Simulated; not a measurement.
# Magnetic order in a calculation of CoPd₃

CoPd₃ (space group P6₃/mmc, No. 194). Collinear spins, PBEsol. Red arrows stand for moments up, blue ones for moments down; the arrows' direction in space is only a way to draw them. Other atoms are drawn small. Thin lines mark a cell that repeats in the calculation.

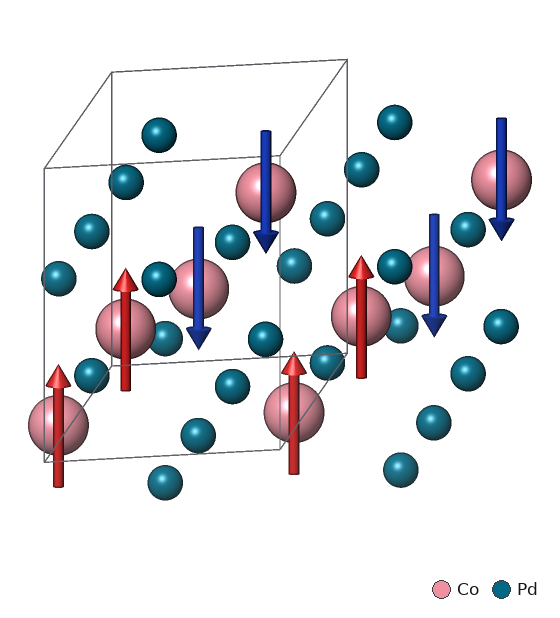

The Co atoms carry 2.18 μB each, as the program attributes them to the atoms. Counted once each, as many moments point up as down, so the order is antiferromagnetic; the picture shows some atoms more than once. Seen from any one Co atom, all six Co at 3.88 Å are antiparallel; both Co at 4.47 Å are parallel; all six Co at 5.49 Å are parallel. One run doesn't tell whether another order has a lower energy.

The run (SCF, PBEsol, spin-polarised, CoPd3, 8 atoms, k-mesh 10×10×10, cutoff 420 eV) took 97 s on 4 threads of Arm Neoverse V1, shared host.
